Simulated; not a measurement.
**Co_Al in AlN (F-43m), charge −1**

One charge state (−1) of a substitutional impurity in AlN (F-43m), run in a cell of 54 host atoms with 1 Al taken out and 1 Co put in.

Main program and level: unnamed code; plane-wave PAW DFT, r2SCAN; relaxation and single points of a defect supercell at fixed charge in a uniform background.

## 1. The structure

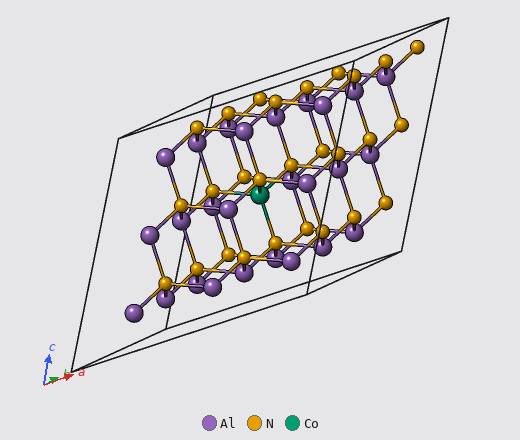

The starting structure, seen slightly off an axis (aluminium purple, nitrogen orange, cobalt teal).

The cell holds 54 atoms: 26 Al, 27 N and 1 Co. Cell: a = 9.269 Å, b = 9.269 Å, c = 9.269 Å, α = 60.0°, β = 60.0°, γ = 60.0°. It derives from AlN (space group F-43m). Nearest the centre at fractional (0.333, 0.667, 0.667): Co35 at 0.00 Å, N34 at 1.89 Å, N30 at 1.89 Å, N18 at 1.89 Å, N36 at 1.89 Å, Al23 at 3.09 Å, Al31 at 3.09 Å, Al5 at 3.09 Å. The cell carries charge −1.

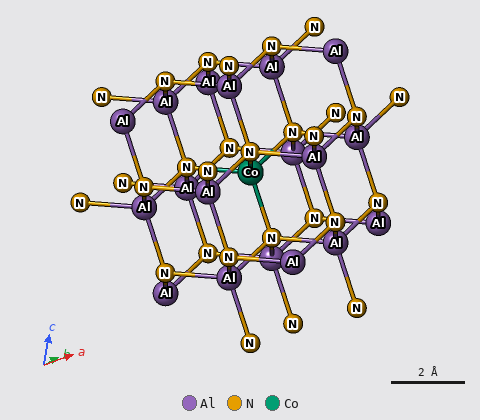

The atoms within 5 Å of the centre.

Coordinates:

```xyz
54
Lattice="0.0000 6.5542 6.5542 6.5542 0.0000 6.5542 6.5542 6.5542 0.0000" Properties=species:S:1:pos:R:3 pbc="T T T"
Al    0.0000    0.0000    0.0000
N     1.0924    1.0924    1.0924
Al    2.1847    2.1847    0.0000
N     3.2771    3.2771    1.0924
Al    4.3695    4.3695    0.0000
N     5.4618    5.4618    1.0924
Al    2.1847    0.0000    2.1847
N     3.2771    1.0924    3.2771
Al    4.3695    2.1847    2.1847
N     5.4618    3.2771    3.2771
Al    6.5542    4.3695    2.1847
N     7.6466    5.4618    3.2771
Al    4.3695    0.0000    4.3695
N     5.4618    1.0924    5.4618
Al    6.5542    2.1847    4.3695
N     7.6466    3.2771    5.4618
Al    8.7389    4.3695    4.3695
N     9.8313    5.4618    5.4618
Al    0.0000    2.1847    2.1847
N     1.0924    3.2771    3.2771
Al    2.1847    4.3695    2.1847
N     3.2771    5.4618    3.2771
Al    4.3695    6.5542    2.1847
N     5.4618    7.6466    3.2771
Al    2.1847    2.1847    4.3695
N     3.2771    3.2771    5.4618
Al    4.3695    4.3695    4.3695
N     5.4618    5.4618    5.4618
Al    6.5542    6.5542    4.3695
N     7.6466    7.6466    5.4618
Al    4.3695    2.1847    6.5542
N     5.4618    3.2771    7.6466
Al    6.5542    4.3695    6.5542
N     7.6466    5.4618    7.6466
Co    8.7389    6.5542    6.5542
N     9.8313    7.6466    7.6466
Al    0.0000    4.3695    4.3695
N     1.0924    5.4618    5.4618
Al    2.1847    6.5542    4.3695
N     3.2771    7.6466    5.4618
Al    4.3695    8.7389    4.3695
N     5.4618    9.8313    5.4618
Al    2.1847    4.3695    6.5542
N     3.2771    5.4618    7.6466
Al    4.3695    6.5542    6.5542
N     5.4618    7.6466    7.6466
Al    6.5542    8.7389    6.5542
N     7.6466    9.8313    7.6466
Al    4.3695    4.3695    8.7389
N     5.4618    5.4618    9.8313
Al    6.5542    6.5542    8.7389
N     7.6466    7.6466    9.8313
Al    8.7389    8.7389    8.7389
N     9.8313    9.8313    9.8313
```

Screening for the image-charge correction: ε∞ = 4.64, ε0 = 8.51, computed on the host (DFPT, PBEsol, on the r2SCAN cell), and a cell off the functional's own equilibrium shifts the ionic part.

The cell's shortest repeat is 9.3 Å.

The total moment is held at 3 μB.

## 2. Geometry, r2SCAN

Random displacements of about 0.05 Å break the site symmetry at the start, so that the relaxation can reach a distorted minimum if there is one. Forces are taken at one point at (¼, ¼, ¼). The cell holds 1 electron more than the neutral one, with a uniform background that keeps it neutral on the whole. The moment is locked at 3 μB to get this spin state; other moments, where tried, are runs of their own.

qm1_M3.relax/input.yaml reads:

```yaml
crystal:
  lattice:
    - [0.0, 6.55418986, 6.55418986]
    - [6.55418986, 0.0, 6.55418986]
    - [6.55418986, 6.55418986, 0.0]
  atoms:
    - { symbol: Al, position: [0.0, 0.0, 0.0] }
    - { symbol: "N", position: [0.08333333, 0.08333333, 0.08333333] }
    - { symbol: Al, position: [0.0, 0.0, 0.33333333] }
    - { symbol: "N", position: [0.08333333, 0.08333333, 0.41666667] }
    - { symbol: Al, position: [0.0, 0.0, 0.66666667] }
    - { symbol: "N", position: [0.08333333, 0.08333333, 0.75] }
    - { symbol: Al, position: [0.0, 0.33333333, 0.0] }
    - { symbol: "N", position: [0.08333333, 0.41666667, 0.08333333] }
    - { symbol: Al, position: [0.0, 0.33333333, 0.33333333] }
    - { symbol: "N", position: [0.08333333, 0.41666667, 0.41666667] }
    - { symbol: Al, position: [0.0, 0.33333333, 0.66666667] }
    - { symbol: "N", position: [0.08333333, 0.41666667, 0.75] }
    - { symbol: Al, position: [0.0, 0.66666667, 0.0] }
    - { symbol: "N", position: [0.08333333, 0.75, 0.08333333] }
    - { symbol: Al, position: [0.0, 0.66666667, 0.33333333] }
    - { symbol: "N", position: [0.08333333, 0.75, 0.41666667] }
    - { symbol: Al, position: [0.0, 0.66666667, 0.66666667] }
    - { symbol: "N", position: [0.08333333, 0.75, 0.75] }
    - { symbol: Al, position: [0.33333333, 0.0, 0.0] }
    - { symbol: "N", position: [0.41666667, 0.08333333, 0.08333333] }
    - { symbol: Al, position: [0.33333333, 0.0, 0.33333333] }
    - { symbol: "N", position: [0.41666667, 0.08333333, 0.41666667] }
    - { symbol: Al, position: [0.33333333, 0.0, 0.66666667] }
    - { symbol: "N", position: [0.41666667, 0.08333333, 0.75] }
    - { symbol: Al, position: [0.33333333, 0.33333333, 0.0] }
    - { symbol: "N", position: [0.41666667, 0.41666667, 0.08333333] }
    - { symbol: Al, position: [0.33333333, 0.33333333, 0.33333333] }
    - { symbol: "N", position: [0.41666667, 0.41666667, 0.41666667] }
    - { symbol: Al, position: [0.33333333, 0.33333333, 0.66666667] }
    - { symbol: "N", position: [0.41666667, 0.41666667, 0.75] }
    - { symbol: Al, position: [0.33333333, 0.66666667, 0.0] }
    - { symbol: "N", position: [0.41666667, 0.75, 0.08333333] }
    - { symbol: Al, position: [0.33333333, 0.66666667, 0.33333333] }
    - { symbol: "N", position: [0.41666667, 0.75, 0.41666667] }
    - { symbol: Co, position: [0.33333333, 0.66666667, 0.66666667], spin: 3.0 }
    - { symbol: "N", position: [0.41666667, 0.75, 0.75] }
    - { symbol: Al, position: [0.66666667, 0.0, 0.0] }
    - { symbol: "N", position: [0.75, 0.08333333, 0.08333333] }
    - { symbol: Al, position: [0.66666667, 0.0, 0.33333333] }
    - { symbol: "N", position: [0.75, 0.08333333, 0.41666667] }
    - { symbol: Al, position: [0.66666667, 0.0, 0.66666667] }
    - { symbol: "N", position: [0.75, 0.08333333, 0.75] }
    - { symbol: Al, position: [0.66666667, 0.33333333, 0.0] }
    - { symbol: "N", position: [0.75, 0.41666667, 0.08333333] }
    - { symbol: Al, position: [0.66666667, 0.33333333, 0.33333333] }
    - { symbol: "N", position: [0.75, 0.41666667, 0.41666667] }
    - { symbol: Al, position: [0.66666667, 0.33333333, 0.66666667] }
    - { symbol: "N", position: [0.75, 0.41666667, 0.75] }
    - { symbol: Al, position: [0.66666667, 0.66666667, 0.0] }
    - { symbol: "N", position: [0.75, 0.75, 0.08333333] }
    - { symbol: Al, position: [0.66666667, 0.66666667, 0.33333333] }
    - { symbol: "N", position: [0.75, 0.75, 0.41666667] }
    - { symbol: Al, position: [0.66666667, 0.66666667, 0.66666667] }
    - { symbol: "N", position: [0.75, 0.75, 0.75] }
  host:
    repeats: [3, 3, 3]
    atoms:
      - { symbol: Al, position: [0.0, 0.0, 0.0] }
      - { symbol: "N", position: [0.25, 0.25, 0.25] }
total_charge: -1
basis:
  ecutwfc: 500
  xc_grid: 2
hamiltonian:
  xc: r2scan
  pseudopotentials: { kind: paw, paw: { folder: soft_1 } }
kpoints:
  mp_grid: { grid: [1, 1, 1], shift: [0.25, 0.25, 0.25] }
magnetization:
  spin_polarized: true
  initial_magnetization: 3
  spin_locking: { lock_magnetization: hard }
scf:
  occupations: { method: fixed }
  max_iter: 100
output:
  forces: true
  charged_corrections:
    epsilon: 4.64
    static_epsilon: 8.51
    defect_position: [0.333333, 0.666667, 0.666667]
relax:
  f_tol: 0.02
  max_steps: 80
  random_displacement: { amplitude: 0.05, seed: 563 }
checkpoint:
  write: "../qm1_M3.relax.run"
  compress: false
  write_wavefunctions: true
  write_every: 100000
```

Command:

```sh
$ dft run input.yaml --threads 4 --pin off --max-ram 7536MiB --backend cpu --events-out ev --progress --plain --runs-dir out
```

Numbers of over 12 decimals in the logs are rounded to 6 here.

The program printed:

```text
[... repeated set-up lines and file paths are left out, and long positions are rounded to six places ...]
Warning: This run holds its total moment fixed (magnetization.spin_locking.lock_magnetization: hard) and mixes its density by anderson or broyden (scf.mixing.algorithm, typed or taken by auto). [...]
Engine: dft, aarch64-unknown-linux-gnu
Pseudopotentials: kind: paw
Pseudopotential: Al, paw, valence charge 3, recommended cutoff 500 eV (meta_gga), soft_1/Al.paw
Pseudopotential: N, paw, valence charge 5, recommended cutoff 500 eV (meta_gga), soft_1/N.paw
Pseudopotential: Co, paw, valence charge 17, recommended cutoff 500 eV (meta_gga), soft_1/Co.paw
Functional definition: r2SCAN
  parameter k0 = 0.174
  parameter k1 = 0.065
  parameter a1 = 4.9479
  exchange = r2scan_x(k0 = k0, k1 = k1, a1 = a1)
  correlation = r2scan_c
Crystal: 54 atoms, lattice volume = 563.102 Å³
Basis set: ecut = 500 eV, 14331 PW (Γ), exchange–correlation on 144×144×144 points (8 copies of the dense FFT grid, shifted against one another)
Bands: 171, of which v1, the nominal top of the filled ones, is band 116 counted from 1 (115 counted from 0)
Symmetry: 1 space group operations
k-points: 1
Non-local potential: Al, projectors of the file, l = 0: 2, l = 1: 2, l = 2: 1
Non-local potential: N, projectors of the file, l = 0: 2, l = 1: 2, l = 2: 1
Non-local potential: Co, projectors of the file, l = 0: 3, l = 1: 2, l = 2: 3, l = 3: 1
PAW form: soft (Blöchl's): semilocal exchange-correlation on the pseudo side does not see the compensation charge
PAW frozen core: Al, regenerated for the run's functional (the file was generated under x = pbe(κ = 0.804, μ = 0.219515), c = pbe(β = 0.066725))
PAW frozen core: N, regenerated for the run's functional (the file was generated under x = pbe(κ = 0.804, μ = 0.219515), c = pbe(β = 0.066725))
PAW frozen core: Co, regenerated for the run's functional (the file was generated under x = pbe(κ = 0.804, μ = 0.219515), c = pbe(β = 0.066725))
PAW one-centre angular grid: Al, 302 points (default); XC on 160 Gauss nodes
PAW one-centre angular grid: N, 302 points (default); XC on 160 Gauss nodes
PAW one-centre angular grid: Co, 590 points (default); XC on 160 Gauss nodes
Initial density: superposition of atomic densities (chi_scale 0.1, normalization cell, long waves kept (reshape's long-wave potential 0.24 eV rms))
Starting moments: Σ|m| = 3 μB on 1 of 54 sites
Initial wavefunctions: pseudopotential atomic-orbital guess
Functional: x = r2scan, c = r2scan; τ floored in thin density (d = 2e-4 eV/Å³)
SCF iter   1: F=—  HF=-29669.997386 eV  |F-HF|=—  |Δ(HF+E_count)|=         —  Δρ=8.99e-2 (↑6.78e-2 ↓8.99e-2)  dr2=1.51e2  dr2_τ=3.48e0  dr2_m=3.19e0  M=3.000 μB ∫|m|=3.009 μB  β_m=1.20  ethr=3.10e-3  ⟨swp⟩=5.0  Hψ=1091  notcnv=0  defer=100
preconditioner: auto → Resta (q_TF=auto, 2.352 Å⁻¹)  ε∞=3.5  [insulator: Δε(μ)=1.091 eV  Ē_g=14.826 eV  n_scr=136 (ndim 8)  ℏωp=23.4 eV  f_vac=0.000  ε∞_Penn≈3.5]
spin=Collinear: Resta preconditioning applied to the charge; magnetization (m = ρ↑ − ρ↓) channel mixes plain (no charge-response kernel on spin).
SCF iter   2: F=—  HF=-29643.375107 eV  |F-HF|=—  |Δ(HF+E_count)|=    2.66e1  Δρ=4.83e-2 (↑3.60e-2 ↓4.83e-2)  dr2=3.69e1  dr2_τ=2.73e-1  dr2_m=2.22e0  M=3.000 μB ∫|m|=3.173 μB  β_m=1.20  ethr=3.10e-3  ⟨swp⟩=3.5  Hψ=617  notcnv=0  defer=104  κ⁻¹=1.0e0(r=1)
SCF iter   3: F=—  HF=-29640.135445 eV  |F-HF|=—  |Δ(HF+E_count)|=    3.24e0  Δρ=2.46e-2 (↑2.22e-2 ↓2.46e-2)  dr2=1.10e1  dr2_τ=8.82e-2  dr2_m=3.73e-1  M=3.000 μB ∫|m|=3.089 μB  β_m=1.20  ethr=3.10e-3  ⟨swp⟩=2.0  Hψ=600  notcnv=0  defer=100  κ⁻¹=1.9e-1(r=2)
SCF iter   4: F=—  HF=-29640.861857 eV  |F-HF|=—  |Δ(HF+E_count)|=   7.26e-1  Δρ=1.43e-2 (↑1.40e-2 ↓1.43e-2)  dr2=2.42e0  dr2_τ=3.33e-2  dr2_m=1.69e-2  M=3.000 μB ∫|m|=3.078 μB  β_m=1.20  ethr=3.10e-3  ⟨swp⟩=3.0  Hψ=597  notcnv=0  defer=103  κ⁻¹=1.1e-2(r=3)
SCF iter   5: F=—  HF=-29641.175319 eV  |F-HF|=—  |Δ(HF+E_count)|=   3.13e-1  Δρ=8.18e-3 (↑7.64e-3 ↓8.18e-3)  dr2=7.15e-1  dr2_τ=1.04e-2  dr2_m=5.54e-3  M=3.000 μB ∫|m|=3.085 μB  β_m=1.20  ethr=1.05e-3  ⟨swp⟩=2.5  Hψ=489  notcnv=0  defer=103  κ⁻¹=3.8e-3(r=4)
SCF iter   6: F=—  HF=-29641.247482 eV  |F-HF|=—  |Δ(HF+E_count)|=   7.22e-2  Δρ=2.58e-3 (↑1.44e-3 ↓2.58e-3)  dr2=3.53e-2  dr2_τ=6.79e-4  dr2_m=1.23e-2  M=3.000 μB ∫|m|=3.077 μB  β_m=1.20  ethr=3.10e-4  ⟨swp⟩=2.0  Hψ=375  notcnv=0  defer=102  κ⁻¹=6.0e-4(r=5)
SCF iter   7: F=—  HF=-29641.261941 eV  |F-HF|=—  |Δ(HF+E_count)|=   1.45e-2  Δρ=8.89e-4 (↑8.55e-4 ↓8.89e-4)  dr2=1.05e-2  dr2_τ=1.32e-4  dr2_m=2.19e-5  M=3.000 μB ∫|m|=3.074 μB  β_m=1.20  ethr=1.53e-5  ⟨swp⟩=2.0  Hψ=477  notcnv=0  defer=107  κ⁻¹=2.9e-5(r=6)
SCF iter   8: F=—  HF=-29641.261462 eV  |F-HF|=—  |Δ(HF+E_count)|=   4.79e-4  Δρ=4.42e-4 (↑4.42e-4 ↓3.87e-4)  dr2=2.19e-3  dr2_τ=3.36e-5  dr2_m=5.63e-5  M=3.000 μB ∫|m|=3.073 μB  β_m=1.20  ethr=4.56e-6  ⟨swp⟩=2.0  Hψ=476  notcnv=0  defer=107  κ⁻¹=8.2e-6(r=7)
SCF iter   9: F=—  HF=-29641.262060 eV  |F-HF|=—  |Δ(HF+E_count)|=   5.98e-4  Δρ=2.02e-4 (↑1.82e-4 ↓2.02e-4)  dr2=8.46e-4  dr2_τ=2.80e-6  dr2_m=2.37e-6  M=3.000 μB ∫|m|=3.073 μB  β_m=1.20  ethr=9.47e-7  ⟨swp⟩=2.5  Hψ=479  notcnv=0  defer=107  κ⁻¹=1.2e-6(r=8)
[...]
relax step   4: F+E_penalty+E_count = -29643.37936387 eV  Δ(F+E_penalty+E_count) = -1.015e-5 eV  max|allowed force component| = 6.164e-2 eV/Å  Δτ_max = 0.0000 Å  (7 SCF iters, accepted)
[...]
relax step   5: F+E_penalty+E_count = -29643.38066641 eV  Δ(F+E_penalty+E_count) = -1.303e-3 eV  max|allowed force component| = 1.941e-2 eV/Å  Δτ_max = 0.0035 Å  (7 SCF iters, accepted)
NSCF: frozen V_eff on 1 k-points
the band table was solved once a step of the walk had ended and its energy, with any forces and stress, was formed, with the checks that follow a solve (1952 applications of the Hamiltonian). They found nothing against the state; [...]
iter 1 solved again at ethr=2.37e-11 eV; its pass at ethr=3.10e-3 eV (dr2=5.48e-8 eV) is discarded
SCF iter   1: F=—  HF=-29643.380666 eV  |F-HF|=—  |Δ(HF+E_count)|=         —  Δρ=2.52e-6 (↑2.23e-6 ↓2.52e-6)  dr2=5.48e-8  dr2_τ=7.47e-10  dr2_m=1.69e-9  M=3.000 μB ∫|m|=3.054 μB  β_m=1.20  ethr=2.37e-11  ⟨swp⟩=1.0  Hψ=952  notcnv=0
SCF iter   2: F=-29643.380666 eV  HF=-29643.380666 eV  |F-HF|=6.14e-8  |Δ(HF+E_count)|=   4.56e-8  Δρ=2.07e-6 (↑1.72e-6 ↓2.07e-6)  dr2=3.35e-8  dr2_τ=3.22e-10  dr2_m=3.61e-10  M=3.000 μB ∫|m|=3.054 μB  ethr=2.37e-11  ⟨swp⟩=3.0  Hψ=810  notcnv=0
SCF 6 converged in 2 iterations: F = -29643.380666 eV  dr2 = 3.35e-8
NSCF: frozen V_eff on 1 k-points
the band table was solved once a step of the walk had ended and its energy, with any forces and stress, was formed, with the checks that follow a solve (1317 applications of the Hamiltonian). They found nothing against the state; [...]
SCF converged after 2 iterations
Stability not checked: this state was not tested for a lower state beside it, because the mixer in use, unlike msr1, does not test its closes by its own steps (another_mixer; see scf.mixing.algorithm and scf.lower_state_search)
Magnetization: 3.0000 μB (117.0000 up, 114.0000 down)
Absolute magnetization: 3.0519 μB (∫|ρ↑−ρ↓|, with the PAW one-centre terms)
Spin contamination: 0.0134 ħ² per cell (⟨S²⟩ above its minimum at these occupations)
Per-site moments (μB) at R_I (Å): [(5.206999176159735e-5, 0.779082), (-6.572975590529316e-5, 0.781212), (4.9174496397668366e-5, 0.778866), [... 51 left out ...]
Free energy (F): -29643.380666 eV
Harris-Foulkes:  -29643.380666 eV  (|F-HF|=6.14e-8)
Internal energy: -29643.380666 eV  (E = F + TS)
E sigma→0 (E₀):  -29643.380666 eV
Fermi energy:    8.874598 (↑ 8.330333, ↓ 8.874598) eV
--- Per-component energies (eV) ---
  E_band       = -82.989388
  E_kinetic    = 4544.912142
  E_local      = -10662.826580  (includes V_loc(G=0)·N_el)
  E_nonlocal   = 1612.232981
  E_hartree    = 4391.326153
  E_xc         = -2657.606394
  E_vxc        = -3287.546858  (∫ρ·V_xc dr)
  E_paw        = -17449.799323  (= ΣΔE_a)
  E_vpaw       = -1250.240868  (= ΣTr[D̂ρ^β])
  E_aug_tail   = -0.000257  (compensation charges beyond the density's cutoff)
  E_vtau       = 177.828114  (kinetic-family band-sum trace: ∫τ·v_τ [+ j·A + Jᵃ·Aᵃ] dr)
  E_ewald      = -9418.963124
  E_core_change = -2.656266  (= ΣΔE_core)
  E_smearing   = -0.000000  (= −TS)
  E_closure    = 0.000000  (closes the sum)
  E_deformation_potential = -17.305506  (in the stress; not in F)
  Σ components = -29643.380666   (vs F -29643.380666, Δ=0.00e0)
--- Forces (eV/Å), atoms counted from 1 ---
  atom   1  Al    -0.00845240     0.00120976    -0.00343996
  atom   2  N      0.00182172     0.00042978     0.00198333
  [... 2 atoms left out ...]
  atom   5  Al    -0.00134692    -0.00968970    -0.00206772
  [... 7 atoms left out ...]
  atom  13  Al     0.01195818    -0.00527628    -0.00702454
  [... 4 atoms left out ...]
  atom  18  N     -0.00342426     0.00717628     0.01181507
  [... 4 atoms left out ...]
  atom  23  Al    -0.00145956     0.00027518     0.00185141
  [... 6 atoms left out ...]
  atom  30  N     -0.00329040     0.00343405     0.00440685
  atom  31  Al     0.00289750    -0.00099168     0.00058469
  [... 2 atoms left out ...]
  atom  34  N      0.00416857     0.00601584     0.00111406
  atom  35  Co    -0.00411341    -0.01958361    -0.01076782
  atom  36  N      0.00041371     0.00385895     0.00406954
  [... 16 atoms left out ...]
  atom  53  Al    -0.00095173     0.00054546     0.00010652
  [... 1 atom left out ...]
  max |Σ_I F_I| component: 1.13e-2 eV/Å
--- Charged-cell corrections in eV (Makov–Payne, q = -1.000 e, ε = 8.510) ---
  F (periodic)     = -29643.380666  (uncorrected; the corrections below are reported, never added to it)
  E_corr1          = +0.295917  (monopole, q²α_M/2εL)
  F Makov-Payne    = -29643.084750  (F + E_corr1; no measured alignment; for a localised charge, not one spread in a band: unchecked)
  no potential alignment in this run, which stands beside a crystal: run the host's input off dft write-host-input, and read the two finished runs by dft place-levels (neither reads a slab, a wire or a sheet, whose cell leaves a vacuum)
--- Band table (eV) ---
  k-point 0 ↑: bands = ["-90.9196", "-52.7899", "-52.7849", "-52.7820", [... 163 left out ...] "18.0514", "18.3747", "18.8523", "18.9825"]
  k-point 0 ↓: bands = ["-86.9952", "-49.0051", "-49.0049", "-48.9952", [... 163 left out ...] "18.1104", "18.5075", "18.8979", "18.9974"]
--- Relaxed structure (5 steps of the walk, 5 accepted, 0 SCFs on fresh bases) ---
  F+E_penalty+E_count = -29643.38066641 eV   max|allowed force component| = 1.941e-2 eV/Å
  atoms:
    - { symbol: Al, position: [0.000579, 0.000142, -0.000725] }
    - { symbol: N, position: [0.083608, 0.084145, 0.083332] }
    [... 2 atoms left out ...]
    - { symbol: Al, position: [0.000329, -0.000909, 0.667113] }
    [... 7 atoms left out ...]
    - { symbol: Al, position: [0.000348, 0.667859, -0.001718] }
    [... 4 atoms left out ...]
    - { symbol: N, position: [0.069598, 0.755330, 0.754553] }
    [... 4 atoms left out ...]
    - { symbol: Al, position: [0.334229, -0.000963, 0.667200] }
    [... 6 atoms left out ...]
    - { symbol: N, position: [0.421521, 0.403465, 0.754600] }
    - { symbol: Al, position: [0.334207, 0.668016, -0.001789] }
    [... 2 atoms left out ...]
    - { symbol: N, position: [0.421501, 0.755373, 0.402628] }
    - { symbol: Co, position: [0.333586, 0.667226, 0.666513] }
    - { symbol: N, position: [0.421766, 0.755632, 0.754806] }
    [... 16 atoms left out ...]
    - { symbol: Al, position: [0.665184, 0.668054, 0.667156] }
    [... 1 atom left out ...]
```

The job ended after 1.9 min (4 threads of Arm Neoverse V1, shared host; peak memory 1.9 GiB; 7.3 min of CPU time).

(Part 1 of 2 ends here.)

[Logs are printed without paths, hosts, clocks, repeated set-up lines and the standing remarks that a program may print on its own settings, such as how far it seeks lower states.]

[Hosts, paths, dates, database ids (printed as entryN), source tags and the programs' standing remarks are cut or masked in the printed files.]

[A defect's name tells the site on which it was built; relaxed atoms can leave that site.]

[For some hosts the program warned that the k-mesh of the response run may be too coarse for force constants and the static dielectric constant; such warnings are not shown here.]
